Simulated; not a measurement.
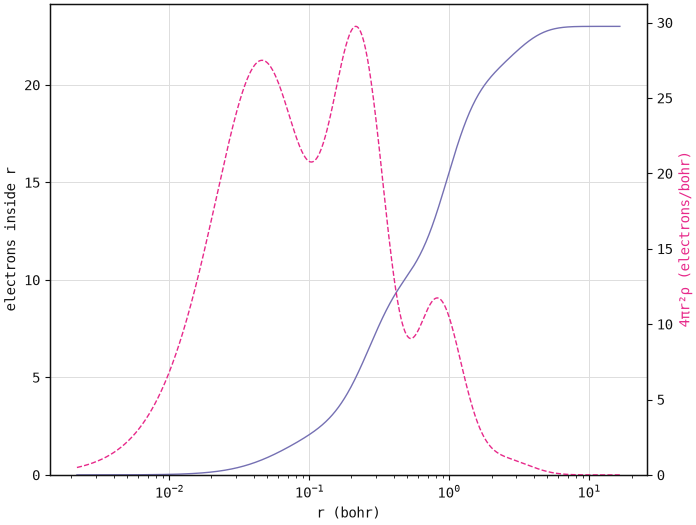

Atomic vanadium (V); electrons: [Ar] 3d3 4s2 (open shells shared over both j by 2j + 1). Computed with the in-house radial solver: Dirac Kohn-Sham, PBE, spin-unpolarised, spherical densities, finite nucleus.

The plot shows the number of electrons inside radius r (solid) and the radial density 4πr²ρ (dashed).

Question: What does the plot show?

Answer: The count levels off at 23 electrons. Half of them lie within 0.638 bohr, 90 % within 2.15 bohr and 99 % within 5.00 bohr. The radial density has minima at 0.103 and 0.529 bohr, where the count stands at 2.1 and 10.5; these part the shells that the density resolves.

Time and hardware: the run behind this needed 0.15 s on one thread (processor not recorded).
